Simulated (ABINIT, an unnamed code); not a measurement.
**How the form of the self-energy moves the gap of SnS2 (Berndtite-2T)**

Aim: compare treatments of exchange, screening and correlation for the gap of SnS2 (Berndtite-2T).

Calculated with ABINIT 10.8.3; PBE and many-body steps on it, plane waves.

The database entry behind the starting cell differs from later determinations by our own check (c about 0.5 % short), so it need not match the best structure at ambient conditions.

### Step 1. Set-up

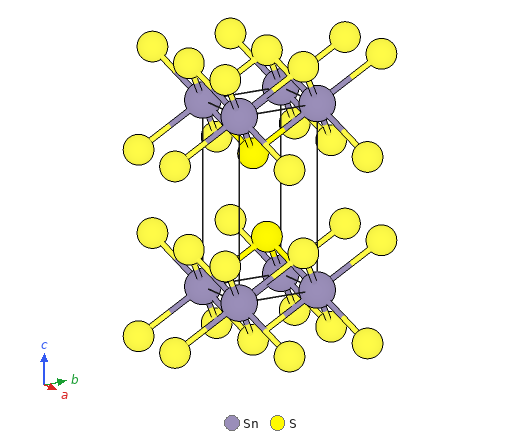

The cell as given, slightly off an axis (tin purple, sulfur yellow). Some periodic images of atoms are drawn too.

The cell and positions come from the Crystallography Open Database and are kept as given unless a step says otherwise.

### Step 2. Empty states on the mesh, 3×3×4 mesh, 457 bands

This step: ABINIT 10.8.3; DFT, PBE, plane waves, norm-conserving pseudopotentials.

The sums over transitions need many empty states on a uniform mesh; this step solves for them.

Input file run.abi:

```
acell 3*1.0 Angstrom
rprim 
  3.639000000016 -0.000000000004 0.000000000000
  -1.819500000005 3.151466444388 0.000000000000
  0.000000000000 0.000000000000 5.868000000000
ntypat 2
znucl 50 16
natom 3
typat 1 2 2
xred 
  0.000000000000 0.000000000000 0.000000000000
  0.333333333333 0.666666666667 0.250000000000
  0.666666666667 0.333333333333 0.750000000000
pp_dirpath "pseudos"
pseudos "Sn.upf, S.upf"
ecut 38
ngkpt 3 3 4
nshiftk 1
shiftk 0 0 0
kptopt 1
chksymbreak 0
irdden 1
istwfk *1
nband 457
prtvol 0
optdriver 6
gwr_task "HDIAGO"
paral_kgb 0
occopt 1
indata_prefix "in"
outdata_prefix "out"
tmpdata_prefix "tmp"
```

Started as:

```bash
> OMP_NUM_THREADS=1 mpirun -n 8 abinit run.abi > log
```

What it wrote:

```text
.Version 10.8.3 of ABINIT. v10.8.2 released Aug 2026.

 Symmetries : space group P-3 m 1 (#164); Bravais hP (primitive hexag.)
[... echo of the input left out ...]
== DATASET  1 ==================================================================
-   mpi_nproc: 8, omp_nthreads: 1 (-1 if OMP is not activated)

--- !DatasetInfo
iteration_state: {dtset: 1, }
dimensions: {natom: 3, nkpt: 10, mband: 457, nsppol: 1, nspinor: 1, nspden: 1, mpw: 5155, }
cutoff_energies: {ecut:  38.0, pawecutdg:  -1.0, }
[...]
Indirect band gap semiconductor
 Fundamental gap:     1.733 (eV)
   VBM:     4.862 (eV) at k: [ 0.0000E+00,  0.0000E+00,  0.0000E+00]
   CBM:     6.594 (eV) at k: [-3.3333E-01,  0.0000E+00,  2.5000E-01]
 Direct gap:         1.967 (eV) at k: [ 0.0000E+00,  0.0000E+00,  0.0000E+00]

== END DATASET(S) ==============================================================
================================================================================

 -outvars: echo values of variables after computation  --------
           etotal      0.0000000000E+00
            nband         457
             nkpt          10
          spgroup         164
 [... the other variables as echoed above ...]

 Calculation completed.
```

Run time: 3.1 min. Hardware: 8 MPI ranks of Arm Neoverse V1, shared host; peak memory 12 GiB; 25 min of CPU time.

Numbers from this step:

```yaml
gap: 1.733 eV
k_of_the_valence_top: 0, 0, 0
k_of_the_conduction_bottom: -0.3333, 0, 0.25
least_direct_gap: 1.967 eV
k_points_computed: 10
lowest_point_of_the_top_converged_band_above_the_valence_top: 188.3102 eV
```

On this mesh the gap is 1.733 eV.

The density comes from a self-consistent run that is not shown.

### Step 3. Screening, 3×3×4 mesh, 193 bands, screening to 176.9 eV

The RPA dielectric matrix is built and inverted for each q.

This step: RPA screening on PBE, plane waves, norm-conserving pseudopotentials.

Changes to run.abi since step 2:

```diff
@@ -21,10 +21,11 @@
 chksymbreak 0
-irdden 1
 istwfk *1
-nband 457
-prtvol 0
-optdriver 6
-gwr_task "HDIAGO"
-paral_kgb 0
 occopt 1
+irdwfk 1
+optdriver 3
+nband 193
+ecuteps 6.5
+inclvkb 2
+awtr 1
+symchi 1
 indata_prefix "in"
```

What it wrote:

```text
.Version 10.8.3 of ABINIT. v10.8.2 released Aug 2026.

 Symmetries : space group P-3 m 1 (#164); Bravais hP (primitive hexag.)
[... echo of the input left out ...]
== DATASET  1 ==================================================================
-   mpi_nproc: 8, omp_nthreads: 1 (-1 if OMP is not activated)

--- !DatasetInfo
iteration_state: {dtset: 1, }
dimensions: {natom: 3, nkpt: 10, mband: 193, nsppol: 1, nspinor: 1, nspden: 1, mpw: 5155, }
cutoff_energies: {ecut:  38.0, pawecutdg:  -1.0, }
electrons: {nelect:   3.40000000E+01, charge:   0.00000000E+00, occopt:   1.00000000E+00, tsmear:   1.00000000E-02, }

 SCREENING: Calculation of the susceptibility and dielectric matrices

 Based on a program developped by R.W. Godby, V. Olevano, G. Onida, and L. Reining.
 Incorporated in ABINIT by V. Olevano, G.-M. Rignanese, and M. Torrent.
.Using double precision arithmetic ; gwpc =  8

[... cell and pseudopotentials left out ...]
--------------------------------------------------------------------------------

 ==== K-mesh for the wavefunctions ====
 Number of points in the irreducible wedge :    10
[... list of points left out ...]
 Together with 12 symmetry operations and time-reversal symmetry
 yields    36 points in the full Brillouin Zone.

 ==== Q-mesh for the screening function ====
 Number of points in the irreducible wedge :    10
[... list of points left out ...]
 Together with 12 symmetry operations and time-reversal symmetry
 yields    36 points in the full Brillouin Zone.

 setmesh: FFT mesh size selected  =    24x   24x   45
          total number of points  =        25920

 vcoul_init : cutoff-mode = AUXILIARY_FUNCTION
 q-points for optical limit:   1
     1)      0.000010    0.000020    0.000030

- screening: taking advantage of time-reversal symmetry
- Maximum band index for partially occupied states nbvw = 17
- Remaining bands to be divided among processors   nbcw = 176
- Number of bands treated by each node ~22

 Number of electrons calculated from density =   34.0000; Expected =   34.0000
 average of density, n =  0.074868
 r_s =    1.4719
 omega_plasma =   26.3939 [eV]

 calculating chi0 at frequencies [eV] :
  1    0.000000E+00    0.000000E+00
  2    0.000000E+00    2.639395E+01

--------------------------------------------------------------------------------
  q-point number  1        q = ( 0.000000, 0.000000, 0.000000) [r.l.u.]
--------------------------------------------------------------------------------
[... chi0 elements left out ...]
 For q-point:  0.000010 0.000020 0.000030
  dielectric constant =  10.8508
  dielectric constant without local fields =  12.6274

  Average fulfillment of the sum rule on Im[epsilon] for q-point    1 :     74.98  [%]
[... wings left out ...]
  q-point number  2        q = ( 0.333333, 0.000000, 0.000000) [r.l.u.]
--------------------------------------------------------------------------------
[... chi0 elements left out ...]
  Average fulfillment of the sum rule on Im[epsilon] for q-point    2 :     78.67  [%]

 [... 8 further q-points ...]
```

Elapsed: 74 s, on 8 MPI ranks; peak memory 2.2 GiB.

Numbers from this step:

- ε∞ with local fields, on this mesh, along the program's q direction: 10.85
- the same without local fields: 12.63
- plasma frequency: 26.39 eV
- plane waves in the screening matrix: 373

Local fields lower ε∞ by 14 %. On a Γ-centred mesh this coarse the value itself is usually too large, while a short band sum pulls it down.

### Step 4. G0W0, Godby-Needs plasmon pole

The self-energy is evaluated for the states that the input lists, and the levels follow from it, in one-shot runs by the linearised quasiparticle equation.

This step: G0W0 on PBE, plane waves, norm-conserving pseudopotentials.

Changes to run.abi since step 3:

```diff
@@ -24,8 +24,17 @@
 irdwfk 1
-optdriver 3
+optdriver 4
 nband 193
+gwcalctyp 0
+ecutsigx 38
+symsigma 1
+nkptgw 2
+kptgw 
+  0.0000000000 0.0000000000 0.0000000000
+  -0.3333333333 0.0000000000 0.2500000000
+bdgw 
+  15 19
+  16 19
 ecuteps 6.5
-inclvkb 2
-awtr 1
-symchi 1
+irdscr 1
+ppmodel 1
 indata_prefix "in"
```

What it wrote:

```text
.Version 10.8.3 of ABINIT. v10.8.2 released Aug 2026.

 Symmetries : space group P-3 m 1 (#164); Bravais hP (primitive hexag.)
[... echo of the input left out ...]
== DATASET  1 ==================================================================
-   mpi_nproc: 8, omp_nthreads: 1 (-1 if OMP is not activated)

--- !DatasetInfo
iteration_state: {dtset: 1, }
dimensions: {natom: 3, nkpt: 10, mband: 193, nsppol: 1, nspinor: 1, nspden: 1, mpw: 5155, }
cutoff_energies: {ecut:  38.0, pawecutdg:  -1.0, }
electrons: {nelect:   3.40000000E+01, charge:   0.00000000E+00, occopt:   1.00000000E+00, tsmear:   1.00000000E-02, }

 SIGMA: Calculation of the GW corrections

 Based on a program developped by R.W. Godby, V. Olevano, G. Onida, and L. Reining.
 Incorporated in ABINIT by V. Olevano, G.-M. Rignanese, and M. Torrent.
.Using double precision arithmetic ; gwpc =  8

[... cell and pseudopotentials left out ...]
--------------------------------------------------------------------------------

 ==== K-mesh for the wavefunctions ====
 Number of points in the irreducible wedge :    10
[... list of points left out ...]
 Together with 12 symmetry operations and time-reversal symmetry
 yields    36 points in the full Brillouin Zone.

 ==== Q-mesh for screening function ====
 Number of points in the irreducible wedge :    10
[... list of points left out ...]
 Together with 12 symmetry operations and time-reversal symmetry
 yields    36 points in the full Brillouin Zone.

 vcoul_init : cutoff-mode = AUXILIARY_FUNCTION
 q-points for optical limit:   1
     1)      0.000010    0.000020    0.000030
 setmesh: FFT mesh size selected  =    36x   36x   64
          total number of points  =        82944

 Number of electrons calculated from density =   34.0000; Expected =   34.0000
 average of density, n =  0.074868
 r_s =    1.4719
 omega_plasma =   26.3939 [eV]

 === KS Band Gaps ===
  >>>> For spin  1
   Minimum direct gap =   1.9668 [eV], located at k-point      :   0.0000  0.0000  0.0000
   Fundamental gap    =   1.7326 [eV], Top of valence bands at :   0.0000  0.0000  0.0000
                                       Bottom of conduction at :  -0.3333  0.0000  0.2500
 SIGMA fundamental parameters:
 PLASMON POLE MODEL  1
 number of plane-waves for SigmaX                 5155
 number of plane-waves for SigmaC and W            373
 number of plane-waves for wavefunctions          5155
 number of bands                                   193
 number of independent spin polarizations            1
 number of spinorial components                      1
 number of k-points in IBZ                          10
 number of q-points in IBZ                          10
 number of symmetry operations                      12
 number of k-points in BZ                           36
 number of q-points in BZ                           36
 number of frequencies for dSigma/dE                 9
 frequency step for dSigma/dE [eV]                0.25
 number of omega for Sigma on real axis              0
 max omega for Sigma on real axis  [eV]           0.00
 zcut for avoiding poles [eV]                     0.10

 EPSILON^-1 parameters (SCR file):
 dimension of the eps^-1 matrix on file            373
 dimension of the eps^-1 matrix used               373
 number of plane-waves for wavefunctions          5155
 number of bands                                   193
 number of q-points in IBZ                          10
 number of frequencies                               2
 number of real frequencies                          1
 number of imag frequencies                          1

 matrix elements of self-energy operator (all in [eV])

 Perturbative Calculation

--- !SelfEnergy_ee
iteration_state: {dtset: 1, }
kpoint     : [   0.000,    0.000,    0.000, ]
spin       : 1
KS_gap     :    1.967
QP_gap     :    2.990
Delta_QP_KS:    1.023
data: !SigmaeeData |
     Band     E0 <VxcDFT>   SigX SigC(E0)      Z dSigC/dE  Sig(E)    E-E0       E
       15   4.476 -13.684 -16.146   1.769   0.775  -0.290 -14.222  -0.538   3.938
       16   4.476 -13.684 -16.146   1.769   0.775  -0.290 -14.222  -0.538   3.938
       17   4.862 -13.525 -15.648   1.427   0.780  -0.282 -14.068  -0.543   4.319
       18   6.828 -13.105  -9.127  -3.382   0.804  -0.243 -12.625   0.480   7.308
       19   8.516 -10.945  -6.271  -4.123   0.814  -0.228 -10.497   0.448   8.964

--- !SelfEnergy_ee
iteration_state: {dtset: 1, }
kpoint     : [  -0.333,    0.000,    0.250, ]
spin       : 1
KS_gap     :    2.150
QP_gap     :    3.179
Delta_QP_KS:    1.029
data: !SigmaeeData |
     Band     E0 <VxcDFT>   SigX SigC(E0)      Z dSigC/dE  Sig(E)    E-E0       E
       16   4.028 -13.011 -15.554   1.775   0.779  -0.283 -13.609  -0.599   3.429
       17   4.444 -13.515 -15.948   1.719   0.776  -0.288 -14.069  -0.555   3.889
       18   6.594 -12.705  -8.907  -3.207   0.803  -0.245 -12.230   0.475   7.069
       19   9.768 -11.195  -6.414  -4.215   0.807  -0.239 -10.738   0.457  10.225

== END DATASET(S) ==============================================================
================================================================================

 -outvars: echo values of variables after computation  --------
           etotal      0.0000000000E+00
            nband         193
             nkpt          10
          spgroup         164
 [... the other variables as echoed above ...]

 Calculation completed.
```

Elapsed: 27 s, on 8 MPI ranks; peak memory 2.2 GiB.

This step gave:

* G0W0 gap on the points computed: 2.75 eV
* starting gap on the mesh: 1.733 eV
* k of the valence top: 0, 0, 0
* k of the conduction bottom: -0.3333, 0, 0.25
* Z at the valence top: 0.78
* Z at the conduction bottom: 0.803
* least direct G0W0 gap on the computed points: 2.989 eV

The gap on the mesh goes from 1.73 eV to 2.75 eV, a correction of +1.02 eV.

### Step 5. G0W0, Engel-Farid plasmon pole

Changes to run.abi since step 4:

```diff
@@ -38,3 +38,3 @@
 irdscr 1
-ppmodel 1
+ppmodel 4
 indata_prefix "in"
```

What it wrote:

```text
.Version 10.8.3 of ABINIT. v10.8.2 released Aug 2026.

 Symmetries : space group P-3 m 1 (#164); Bravais hP (primitive hexag.)
[... echo of the input left out ...]
== DATASET  1 ==================================================================
-   mpi_nproc: 8, omp_nthreads: 1 (-1 if OMP is not activated)

--- !DatasetInfo
iteration_state: {dtset: 1, }
dimensions: {natom: 3, nkpt: 10, mband: 193, nsppol: 1, nspinor: 1, nspden: 1, mpw: 5155, }
cutoff_energies: {ecut:  38.0, pawecutdg:  -1.0, }
electrons: {nelect:   3.40000000E+01, charge:   0.00000000E+00, occopt:   1.00000000E+00, tsmear:   1.00000000E-02, }

 SIGMA: Calculation of the GW corrections

 Based on a program developped by R.W. Godby, V. Olevano, G. Onida, and L. Reining.
 Incorporated in ABINIT by V. Olevano, G.-M. Rignanese, and M. Torrent.
.Using double precision arithmetic ; gwpc =  8

[... cell and pseudopotentials left out ...]
--------------------------------------------------------------------------------

 ==== K-mesh for the wavefunctions ====
 Number of points in the irreducible wedge :    10
[... list of points left out ...]
 Together with 12 symmetry operations and time-reversal symmetry
 yields    36 points in the full Brillouin Zone.

 ==== Q-mesh for screening function ====
 Number of points in the irreducible wedge :    10
[... list of points left out ...]
 Together with 12 symmetry operations and time-reversal symmetry
 yields    36 points in the full Brillouin Zone.

 vcoul_init : cutoff-mode = AUXILIARY_FUNCTION
 q-points for optical limit:   1
     1)      0.000010    0.000020    0.000030
 setmesh: FFT mesh size selected  =    36x   36x   64
          total number of points  =        82944

 Number of electrons calculated from density =   34.0000; Expected =   34.0000
[...]
number of omega for Sigma on real axis              0
 max omega for Sigma on real axis  [eV]           0.00
 zcut for avoiding poles [eV]                     0.10

 EPSILON^-1 parameters (SCR file):
 dimension of the eps^-1 matrix on file            373
 dimension of the eps^-1 matrix used               373
 number of plane-waves for wavefunctions          5155
 number of bands                                   193
 number of q-points in IBZ                          10
 number of frequencies                               2
 number of real frequencies                          1
 number of imag frequencies                          1

 matrix elements of self-energy operator (all in [eV])

 Perturbative Calculation

--- !SelfEnergy_ee
iteration_state: {dtset: 1, }
kpoint     : [   0.000,    0.000,    0.000, ]
spin       : 1
KS_gap     :    1.967
QP_gap     :    2.956
Delta_QP_KS:    0.989
data: !SigmaeeData |
     Band     E0 <VxcDFT>   SigX SigC(E0)      Z dSigC/dE  Sig(E)    E-E0       E
       15   4.476 -13.684 -16.146   1.506   0.782  -0.279 -14.432  -0.748   3.728
       16   4.476 -13.684 -16.146   1.506   0.782  -0.279 -14.432  -0.748   3.728
       17   4.862 -13.525 -15.648   1.157   0.784  -0.276 -14.282  -0.757   4.105
[...]
--- !SelfEnergy_ee
iteration_state: {dtset: 1, }
kpoint     : [  -0.333,    0.000,    0.250, ]
spin       : 1
KS_gap     :    2.150
QP_gap     :    3.185
Delta_QP_KS:    1.035
data: !SigmaeeData |
     Band     E0 <VxcDFT>   SigX SigC(E0)      Z dSigC/dE  Sig(E)    E-E0       E
[...]
18   6.594 -12.705  -8.907  -3.466   0.809  -0.236 -12.436   0.269   6.863
       19   9.768 -11.195  -6.414  -4.422   0.816  -0.226 -10.903   0.293  10.061

== END DATASET(S) ==============================================================
================================================================================

 -outvars: echo values of variables after computation  --------
           etotal      0.0000000000E+00
            nband         193
             nkpt          10
          spgroup         164
 [... the other variables as echoed above ...]

 Calculation completed.
```

Wall time 13 s (8 MPI ranks); peak memory 1.9 GiB.

This step gave:

```yaml
g0w0_gap_on_the_points_computed: 2.758 eV
starting_gap_on_the_mesh: 1.733 eV
k_of_the_valence_top: 0, 0, 0
k_of_the_conduction_bottom: -0.3333, 0, 0.25
z_at_the_valence_top: 0.784
z_at_the_conduction_bottom: 0.809
least_direct_g0w0_gap_on_the_computed_points: 2.956 eV
```

Against G0W0 in ABINIT (3×3×4 mesh, 193 bands, screening to 176.9 eV, Godby-Needs plasmon pole), the gap moves by +0.008 eV.

(Continued in part 2 of 2.)

[Paths, hosts, dates, memory and timing lines, banners, echoed tables and standing remarks are left out of the program output.]

[Logs are printed without paths, hosts, clocks, repeated set-up lines and the standing remarks that a program may print on its own settings, such as how far it seeks lower states.]

[Runs of the session that timed out or met a known fault of the program may be left out.]

[Hosts, paths, dates, database ids (printed as entryN), source tags and the programs' standing remarks are cut or masked in the printed files.]

[G0W0 gaps are taken among the corrected bands and points alone; a level outside them can change the order at an edge.]

[Where the unnamed code stands beside ABINIT at settings called matched, ABINIT's density can come from a denser mesh and the files from another edition; pairs whose starting gaps differed by over 0.03 eV were left out, so agreement reads better than it is.]
